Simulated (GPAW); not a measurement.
## N K ELNES/XANES of TaN (P6_3/mmc) from DFT

What does one-electron theory with a core hole give for the N K edge of TaN (P6_3/mmc)?

Program: GPAW 26.7.0. Level of theory: X-ray absorption from dipole matrix elements to empty bands, plane-wave PAW LDA, without spin-orbit coupling. Results are calculated unless marked as measured.

## 1. The starting structure

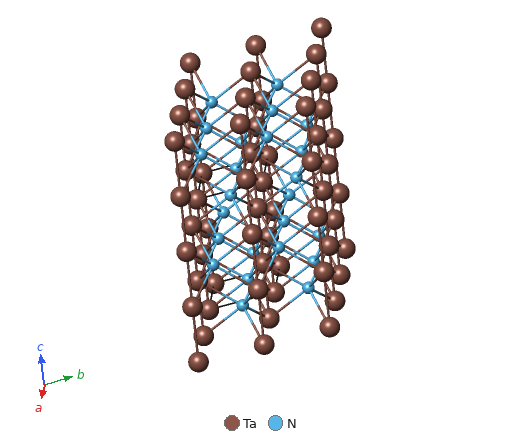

The cell as given, slightly off an axis (tantalum brown, nitrogen blue). 3×2×2 cells are drawn. Some periodic images of atoms are drawn too.

Structure file:

```cif
data_structure
_symmetry_space_group_name_H-M 'P 1'
_symmetry_Int_Tables_number 1
_cell_length_a 3.0480
_cell_length_b 3.0480
_cell_length_c 4.9180
_cell_angle_alpha 90.000
_cell_angle_beta 90.000
_cell_angle_gamma 120.000
_cell_volume 39.57
loop_
_atom_site_label
_atom_site_type_symbol
_atom_site_fract_x
_atom_site_fract_y
_atom_site_fract_z
_atom_site_occupancy
Ta1 Ta 0.00000 0.00000 0.50000 1
Ta2 Ta 0.00000 0.00000 0.00000 1
N3 N 0.66667 0.33333 0.75000 1
N4 N 0.33333 0.66667 0.25000 1
```

## 2. The field without a hole

A plain self-consistent run shows whether there is a gap, which decides the set-up of the core-hole run.

File scf.py:

```python
import numpy as np
from ase import Atoms
from ase.parallel import parprint, paropen
from gpaw import GPAW, PW, FermiDirac, Mixer, MixerDif, setup_paths
from gpaw.test import gen
setup_paths.insert(0, '.')
gen('N', name='nch1s', xcname='LDA', corehole=(1, 0, 0), write_xml=True)
from gpaw.mpi import world
world.barrier()

atoms = Atoms('Ta2N2',
    cell=[[3.048, 0, 0],
     [-1.524, 2.63964543, 0],
     [0, 0, 4.918]],
    scaled_positions=[[0, 0, 0.5],
     [0, 0, 0],
     [0.66666667, 0.33333333, 0.75],
     [0.33333333, 0.66666667, 0.25]],
    pbc=True)
atoms.calc = calc = GPAW(legacy_gpaw=True, mode=PW(500, force_complex_dtype=True), xc='LDA', setups={2: 'nch1s'},
    kpts={'size': (9, 9, 5), 'gamma': True}, occupations=FermiDirac(0.05),
    charge=0, mixer=Mixer(0.1, 5, 50), maxiter=150,
    convergence={'density': 0.0001, 'eigenstates': 1e-6}, txt='scf.txt')
energy = atoms.get_potential_energy() + calc.get_reference_energy()
ef = calc.get_fermi_level()
out = dict(energy=energy, fermi=ef, forces=atoms.get_forces().tolist())
parprint(f'all-electron energy {energy:.4f} eV, Fermi level {ef:.4f} eV')
ev = np.array([[calc.get_eigenvalues(k, s) for k in range(len(calc.get_ibz_k_points()))] for s in range(calc.get_number_of_spins())])
out['homo'], out['lumo'], out['counts'] = ev[ev < ef].max(), ev[ev > ef].min(), sorted(set((ev < ef).sum((0, 2)).tolist()))
out['filled'] = (ev[:, 0] < ef).sum(1).tolist()
import json
with paropen('out.json', 'w') as f:
    json.dump(out, f)
```

Launch:

```sh
$ OMP_NUM_THREADS=1 mpirun -n 4 gpaw python scf.py
```

Numbers of over 12 decimals in the logs are rounded to 6 here.

What it wrote:

```text
Input parameters:
  convergence: {density: 0.0001,
                eigenstates: 1e-06}
  kpts: {gamma: True,
         size: (9, 9, 5)}
  maxiter: 150
  mixer: {backend: pulay,
          beta: 0.1,
          method: separate,
          nmaxold: 5,
          weight: 50}
  mode: {ecut: 500.0,
         force_complex_dtype: True,
         name: pw}
  occupations: {fixmagmom: False,
                name: fermi-dirac,
                width: 0.05}
  setups: {2: nch1s}

Initialize ...

[... PAW data sets ...]

Reference energy: -850786.388051  # eV

Spin-paired calculation

[... convergence settings ...]
Symmetries present (total): 6
  [... symmetry matrices ...]

405 k-points: 9 x 9 x 5 Monkhorst-Pack grid
50 k-points in the irreducible part of the Brillouin zone
       k-points in crystal coordinates                weights
   0:     0.00000000    0.00000000    0.00000000          1/405
   1:     0.00000000    0.00000000    0.20000000          2/405
   2:     0.00000000    0.00000000    0.40000000          2/405
   3:     0.11111111    0.00000000   -0.40000000          6/405
   4:     0.11111111    0.00000000   -0.20000000          6/405
   5:     0.11111111    0.00000000    0.00000000          6/405
   6:     0.11111111    0.00000000    0.20000000          6/405
   7:     0.11111111    0.00000000    0.40000000          6/405
   8:     0.22222222   -0.11111111    0.00000000          6/405
   9:     0.22222222   -0.11111111    0.20000000         12/405
          ...
  49:     0.44444444    0.44444444    0.40000000         12/405

Wave functions: Plane wave expansion
  Cutoff energy: 500.000 eV
  Number of coefficients (min, max): 984, 1026
  Pulay-stress correction: 0.000000 eV/Ang^3 (de/decut=0.000000)
  Using FFTW library
  Wavefunction extrapolation:
    Improved wavefunction reuse through dual PAW basis

Occupation numbers: Fermi-Dirac:
  width: 0.0500  # eV

Eigensolver
   Davidson(niter=2)

Densities:
  Coarse grid: 16*16*27 grid
  Fine grid: 32*32*54 grid
  Total Charge: 0.000000

Density mixing:
  Method: separate
  Backend: pulay
  Linear mixing parameter: 0.1
  old densities: 5
  Width of damping distribution: 1.1
  Damping of long wavelength oscillations: 50

[... Hamiltonian set-up ...]
Number of atoms: 4
Number of atomic orbitals: 34
Number of bands in calculation: 26
Number of valence electrons: 36
Bands to converge: occupied

... initialized

Initializing position-dependent things.

Density initialized from atomic densities
Creating initial wave functions:
  26 bands from LCAO basis set

            N

       Ta
         N

       Ta

Atomic positions and initial magnetic moments

Positions:
   0 Ta     0.000000    0.000000    2.459000    ( 0.0000,  0.0000,  0.0000)
   1 Ta     0.000000    0.000000    0.000000    ( 0.0000,  0.0000,  0.0000)
   2 N      1.524000    0.879882    3.688500    ( 0.0000,  0.0000,  0.0000)
   3 N     -0.000000    1.759764    1.229500    ( 0.0000,  0.0000,  0.0000)

Unit cell:
           periodic     x           y           z      points  spacing
  1. axis:    yes    3.048000    0.000000    0.000000    16     0.1650
  2. axis:    yes   -1.524000    2.639645    0.000000    16     0.1650
  3. axis:    yes    0.000000    0.000000    4.918000    27     0.1821

  Lengths:   3.048000   3.048000   4.918000
  Angles:   90.000000  90.000000 120.000000

Effective grid spacing dv^(1/3) = 0.1789

iter:   1   -44.308533
iter:   2   -42.971671   -0.85  -1.01
iter:   3   -41.703114   -0.69  -1.12
iter:   4   -41.698572   -1.73  -1.48
iter:   5   -41.805970   -1.44  -1.53
iter:   6   -41.776748   -1.14  -1.76
iter:   7   -41.813375   -2.03  -1.85
iter:   8   -41.675673   -1.38  -1.78
iter:   9   -41.648406   -2.90  -2.18
iter:  10   -41.648219   -3.91  -3.04
iter:  11   -41.649512c  -3.65  -3.32
iter:  12   -41.648768c  -3.41  -2.82
iter:  13   -41.648162c  -4.39  -2.99
iter:  14   -41.648162c  -5.93  -4.26c
iter:  15   -41.648160c  -7.10c -4.29c

Converged after 15 iterations.

Dipole moment: (0.000000, -0.000000, 0.000000) |e|*Ang

Energy contributions relative to reference atoms: (reference = -850786.388051)

Kinetic:        +86.494963
Potential:      -76.247705
External:        +0.000000
XC:             -51.169893
Entropy (-ST):   -0.022743
Local:           -0.714154
SIC:             +0.000000
--------------------------
Free energy:    -41.659532
Extrapolated:   -41.648160

Showing only first 2 kpts
 Kpt  Band  Eigenvalues  Occupancy
  0    16     12.39055    2.00000
  0    17     14.09294    2.00000
  0    18     14.09297    2.00000
  0    19     15.30586    1.99999

  1    16     12.66083    2.00000
  1    17     14.42615    2.00000
  1    18     14.42618    2.00000
  1    19     16.11872    0.05681

Fermi level: 15.94210

No gap
No difference between direct/indirect transitions

Forces in eV/Ang:
  0 Ta    0.00000    0.00000   -0.00000
  1 Ta    0.00000    0.00000    0.00000
  2 N     0.00000   -0.00000   -0.00553
  3 N    -0.00000    0.00000    0.00553
Scalar-relativistic atomic LDA calculation for N (Nitrogen, Z=7)
Core hole in 1s state (1s occupation: 2.0)
300 radial gridpoints.
|------------------------------------------------|
|------------------------------------------------|
[... the atom generator's iteration count ...]

Energy contributions:
-------------------------
Kinetic:      +53.816217
XC:            -6.142385
Potential:   -101.727472
-------------------------
Total:        -54.053639

state      eigenvalue         ekin         rmax
-----------------------------------------------
1s^2.0 :   -14.019608    21.782698        0.149
2s^2.0 :    -0.676924     2.368146        1.016
2p^3.0 :    -0.265967     1.838177        0.965
-----------------------------------------------
(units: Bohr and Hartree)

Generating PAW setup
Kinetic energy of the core from tauc = 43.592016
Cutoffs:
rc(s)=1.140
rc(p)=1.000
rc(d)=1.090
rc(vbar)=1.120
rc(comp)=1.090
rc(nct)=1.140

Kinetic energy of the core states: 43.565395
Charge: 0.0
Core electrons: 2.0
Valence electrons: 5.0
Pseudo-core charge: 0.013034
Shape function alpha=8.417
Pseudo-electron charge 5.012684
state    eigenvalue         norm
--------------------------------
2s(2) :    -0.676924     1.071713
*s    :     0.323076
2p(3) :    -0.265967     0.952074
*p    :     0.734033
*d    :     0.000000
--------------------------------

Diagonalizing with gridspacing h=0.050

state   all-electron     PAW
-------------------------------
2s:      -0.676924    -0.677975
2p:      -0.265967    -0.268121
*d:                    0.048644
*f:                    0.076426
-------------------------------
all-electron energy -850828.0362 eV, Fermi level 15.9421 eV
```

The job ended after 10 s (4 MPI ranks of Intel Xeon Platinum 8375C at 2.90GHz (Ice Lake), shared host; peak memory 0.19 GiB).

The mesh shows no gap, so the system is treated as a metal and the core electron is put at the Fermi level (neutral cell).

## 3. Spectrum without a core hole, N atom 3

This cheap baseline ignores the attraction of the hole: it shows the absorber's empty states as they are in the ground state. The data set with a hole of occupation 0 only carries the core orbital.

The absorber has 6 Ta at 2.15 Å (distorted trigonal prismatic, site symmetry -6m2).

File xas.py:

```python
import numpy as np
from ase import Atoms
from ase.parallel import parprint, paropen
from gpaw import GPAW, PW, FermiDirac, Mixer, MixerDif, setup_paths
from gpaw.test import gen
setup_paths.insert(0, '.')
gen('N', name='nch1s', xcname='LDA', corehole=(1, 0, 0), write_xml=True)
from gpaw.mpi import world
world.barrier()

atoms = Atoms('Ta2N2',
    cell=[[3.048, 0, 0],
     [-1.524, 2.63964543, 0],
     [0, 0, 4.918]],
    scaled_positions=[[0, 0, 0.5],
     [0, 0, 0],
     [0.66666667, 0.33333333, 0.75],
     [0.33333333, 0.66666667, 0.25]],
    pbc=True)
atoms.calc = calc = GPAW(legacy_gpaw=True, mode=PW(500, force_complex_dtype=True), xc='LDA', setups={2: 'nch1s'},
    kpts={'size': (13, 13, 7), 'gamma': True}, occupations=FermiDirac(0.1),
    charge=0, mixer=Mixer(0.1, 5, 50), maxiter=150,
    convergence={'density': 0.0001, 'eigenstates': 1e-6}, txt='scf.txt')
energy = atoms.get_potential_energy() + calc.get_reference_energy()
ef = calc.get_fermi_level()
out = dict(energy=energy, fermi=ef, forces=atoms.get_forces().tolist())
parprint(f'all-electron energy {energy:.4f} eV, Fermi level {ef:.4f} eV')
ev = np.array([[calc.get_eigenvalues(k, s) for k in range(len(calc.get_ibz_k_points()))] for s in range(calc.get_number_of_spins())])
out['homo'], out['lumo'], out['counts'] = ev[ev < ef].max(), ev[ev > ef].min(), sorted(set((ev < ef).sum((0, 2)).tolist()))
out['filled'] = (ev[:, 0] < ef).sum(1).tolist()

from ase.units import Ha
from gpaw.xas import dipole_matrix_elements
nb = int(calc.get_number_of_electrons() / 2) + 37
top = nb
nscf = calc.fixed_density(kpts={'size': (8, 8, 5), 'gamma': True},
    convergence={'eigenstates': 1.0}, txt='nscf.txt')
nscf.diagonalize_full_hamiltonian(nbands=nb)
cell = atoms.cell.array
ops = [cell.T @ U.T @ np.linalg.inv(cell.T) for U in nscf.wfs.kd.symmetry.op_scc]
E = np.arange(-25, 34, 0.1)
fwhm = np.interp(E, [4, 25], [0.9, 3.5])
Y, X, zero, highest = 0, 0, 1e9, 1e9
for spin in range(nscf.get_number_of_spins()):
    wfs = nscf.wfs
    mine = wfs.bd.get_slice()  # this rank's bands
    A = dipole_matrix_elements(wfs.setups[2])
    eps = np.zeros((wfs.kd.nibzkpts, nb))
    d = np.zeros((3, A.shape[1], wfs.kd.nibzkpts, nb), complex)
    for kpt in wfs.kpt_u:
        if kpt.s == spin and 2 in kpt.P_ani:
            eps[kpt.k, mine] = kpt.eps_n * Ha
            d[:, :, kpt.k, mine] = (kpt.weight * wfs.nspins / 2) ** 0.5 * np.inner(A, kpt.P_ani[2])
    world.sum(eps)
    world.sum(d)
    T = np.einsum('amkn,bmkn->abkn', d, d.conj()).real
    T = sum(np.einsum('ai,ijkn,bj->abkn', R, T, R) for R in ops) / len(ops)
    empty = eps > ef
    zero, highest = min(zero, eps[empty].min()), min(highest, eps[:, top - 1].min())
    lines = [(eps, T, empty)] if spin == 0 else lines + [(eps, T, empty)]
for eps, T, empty in lines:
    f = np.einsum('aakn->akn', T).reshape(3, -1)
    x = eps.ravel() - zero
    w = np.interp(x, E, fwhm) / 2.35482
    g = np.exp(-0.5 * ((E[:, None] - x) / w) ** 2) / (w * (2 * np.pi) ** 0.5)
    Y = Y + (f * empty.ravel()) @ g.T
    X = X + (f * ~empty.ravel()) @ g.T
out.update(E=E.round(2).tolist(), xas=Y.tolist(), xes=X.tolist(), zero=zero, valid=highest - zero, nk=len(eps), nb=nb)
for i in range(0, len(E), 10):
    parprint(f'{E[i]:7.2f}', *(f'{v:10.3e}' for v in Y[:, i]))
import json
with paropen('out.json', 'w') as f:
    json.dump(out, f)
```

Launch:

```sh
$ OMP_NUM_THREADS=1 mpirun -n 4 gpaw python xas.py
```

What it wrote:

```text
Input parameters:
  convergence: {density: 0.0001,
                eigenstates: 1e-06}
  kpts: {gamma: True,
         size: (13, 13, 7)}
  maxiter: 150
  mixer: {backend: pulay,
          beta: 0.1,
          method: separate,
          nmaxold: 5,
          weight: 50}
  mode: {ecut: 500.0,
         force_complex_dtype: True,
         name: pw}
  occupations: {fixmagmom: False,
                name: fermi-dirac,
[...]
*p    :     0.734033
*d    :     0.000000
--------------------------------

Diagonalizing with gridspacing h=0.050

state   all-electron     PAW
-------------------------------
2s:      -0.676924    -0.677975
2p:      -0.265967    -0.268121
*d:                    0.048644
*f:                    0.076426
-------------------------------
all-electron energy -850828.0395 eV, Fermi level 15.9504 eV
[...]
32.00  1.738e-04  1.738e-04  1.654e-04
  33.00  1.205e-04  1.205e-04  1.452e-04
[key lines of the parts left out:]
Converged after 16 iterations.
Dipole moment: (0.000000, -0.000000, 0.000000) |e|*Ang
Free energy:    -41.685539
Fermi level: 15.95042
```

The job ended after 35 s (4 MPI ranks; peak memory 0.35 GiB).

The N K spectrum, N atom 3, no core hole (energy from the lowest empty level; intensity scaled to a mean of 1 over the first 20 eV; polarised curves are means over the symmetry-equivalent atoms):

```tsv
E (eV)	isotropic	ε ⊥ c	ε ∥ c
-2.0	0.00	0.00	0.00
-0.5	0.15	0.13	0.19
1.0	1.03	1.05	1.00
2.5	0.84	0.81	0.90
4.0	0.66	0.76	0.45
5.5	1.47	1.48	1.45
7.0	2.34	2.37	2.28
8.5	2.04	1.57	2.99
10.0	0.88	0.86	0.93
11.5	1.46	1.72	0.95
13.0	0.88	0.89	0.84
14.5	0.54	0.56	0.50
16.0	0.51	0.60	0.34
17.5	0.38	0.41	0.30
19.0	0.28	0.26	0.31
20.5	0.22	0.21	0.26
22.0	0.25	0.23	0.28
23.5	0.35	0.34	0.37
25.0	0.55	0.55	0.55
26.5	0.74	0.69	0.84
28.0	0.88	0.82	1.01
29.5	1.09	1.15	0.97
31.0	1.19	1.28	1.01
```

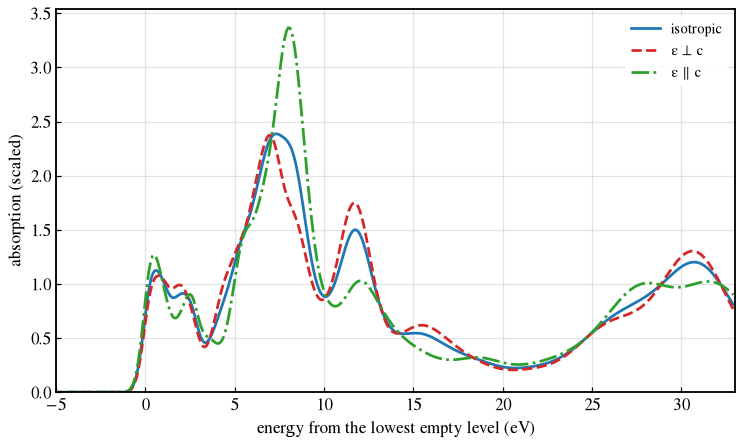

The N K edge, N atom 3, no core hole: main maxima at 0.6, 7.3 and 11.7 eV.

Main maxima below 24 eV (height): 0.6 eV (1.13), 7.3 eV (2.39) and 11.7 eV (1.50). A K edge sees empty p states; the first features are N p mixed into the empty d states of the Ta neighbours, and the broad ones above probably into the cations' higher empty bands.

The same matrix elements for filled bands give the N K emission of N atom 3 (ground-state approximation; energy from the lowest empty level, largest value 1):

```tsv
E (eV)	emission
-24.0	0.00
-22.5	0.00
-21.0	0.00
-19.5	0.00
-18.0	0.00
-16.5	0.00
-15.0	0.00
-13.5	0.00
-12.0	0.00
-10.5	0.01
-9.0	0.38
-7.5	0.73
-6.0	0.91
-4.5	0.39
-3.0	0.07
-1.5	0.07
0.0	0.06
1.5	0.00
3.0	0.00
```

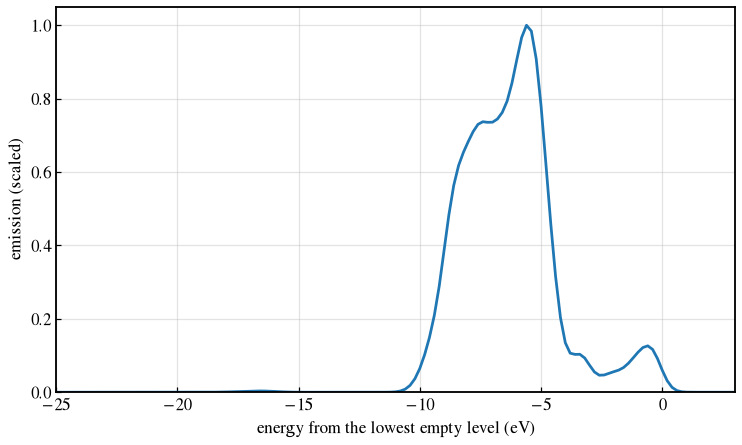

X-ray emission from the filled bands.

Emission maxima: -5.6 eV (1.00) and -0.6 eV (0.13).

## 4. Supercell without a hole, the energy reference

The photon energy needs a difference of total energies, so the cell and mesh of the coming hole run are first run without a hole.

scf.py, as its differences from that of step 2:

```diff
@@ -10,13 +10,25 @@
 
-atoms = Atoms('Ta2N2',
-    cell=[[3.048, 0, 0],
-     [-1.524, 2.63964543, 0],
-     [0, 0, 4.918]],
-    scaled_positions=[[0, 0, 0.5],
+atoms = Atoms('Ta8N8',
+    cell=[[-3.048, 0, -4.918],
+     [3.048, 0, -4.918],
+     [3.048, -5.27929086, 0]],
+    scaled_positions=[[0.75, 0.75, 0],
+     [0.75, 0.75, 0.5],
+     [0.25, 0.25, 0],
+     [0.25, 0.25, 0.5],
      [0, 0, 0],
-     [0.66666667, 0.33333333, 0.75],
-     [0.33333333, 0.66666667, 0.25]],
+     [0, 0, 0.5],
+     [0.5, 0.5, 0],
+     [0.5, 0.5, 0.5],
+     [0.29166667, 0.95833333, 0.83333333],
+     [0.29166667, 0.95833333, 0.33333333],
+     [0.79166667, 0.45833333, 0.83333333],
+     [0.79166667, 0.45833333, 0.33333333],
+     [0.70833333, 0.04166667, 0.66666667],
+     [0.70833333, 0.04166667, 0.16666667],
+     [0.20833333, 0.54166667, 0.66666667],
+     [0.20833333, 0.54166667, 0.16666667]],
     pbc=True)
-atoms.calc = calc = GPAW(legacy_gpaw=True, mode=PW(500, force_complex_dtype=True), xc='LDA', setups={2: 'nch1s'},
-    kpts={'size': (9, 9, 5), 'gamma': True}, occupations=FermiDirac(0.05),
+atoms.calc = calc = GPAW(legacy_gpaw=True, mode=PW(500, force_complex_dtype=True), xc='LDA', setups={8: 'nch1s'},
+    kpts={'size': (4, 4, 4), 'gamma': True}, occupations=FermiDirac(0.1),
     charge=0, mixer=Mixer(0.1, 5, 50), maxiter=150,
```

Launch:

```sh
$ OMP_NUM_THREADS=1 mpirun -n 4 gpaw python scf.py
```

What it wrote:

```text
Input parameters:
  convergence: {density: 0.0001,
                eigenstates: 1e-06}
  kpts: {gamma: True,
         size: (4, 4, 4)}
  maxiter: 150
  mixer: {backend: pulay,
          beta: 0.1,
          method: separate,
          nmaxold: 5,
          weight: 50}
  mode: {ecut: 500.0,
         force_complex_dtype: True,
         name: pw}
  occupations: {fixmagmom: False,
                name: fermi-dirac,
[...]
2s(2) :    -0.676924     1.071713
*s    :     0.323076
2p(3) :    -0.265967     0.952074
*p    :     0.734033
*d    :     0.000000
--------------------------------

Diagonalizing with gridspacing h=0.050

state   all-electron     PAW
-------------------------------
2s:      -0.676924    -0.677975
2p:      -0.265967    -0.268121
*d:                    0.048644
*f:                    0.076426
-------------------------------
all-electron energy -3403312.1571 eV, Fermi level 15.9877 eV
[key lines of the parts left out:]
Converged after 22 iterations.
Dipole moment: (0.000008, -0.000000, -0.000000) |e|*Ang
Free energy:   -166.739190
Fermi level: 15.98768
```

Run time: 1.8 min. Hardware: 4 MPI ranks; peak memory 0.39 GiB; 7 min of CPU time.

Reference energy: -3403312.157 eV with the cores included.

(Continued in part 2 of 3.)

[Banner, clock and machine lines of the logs are left out without a mark of their own.]

[Logs are printed without paths, hosts, clocks, repeated set-up lines and the standing remarks that a program may print on its own settings, such as how far it seeks lower states.]

[Hosts, paths, dates, database ids (printed as entryN), source tags and the programs' standing remarks are cut or masked in the printed files.]

[Lists of maxima count a maximum above −3 eV only where it reaches 4 % of the highest in the window and stands out from its surroundings by 2 % of it (1.5 % where it reaches 55 %); shoulders and weaker maxima are passed over, and of the rest the first, up to two pre-edge ones and the few strongest are named.]
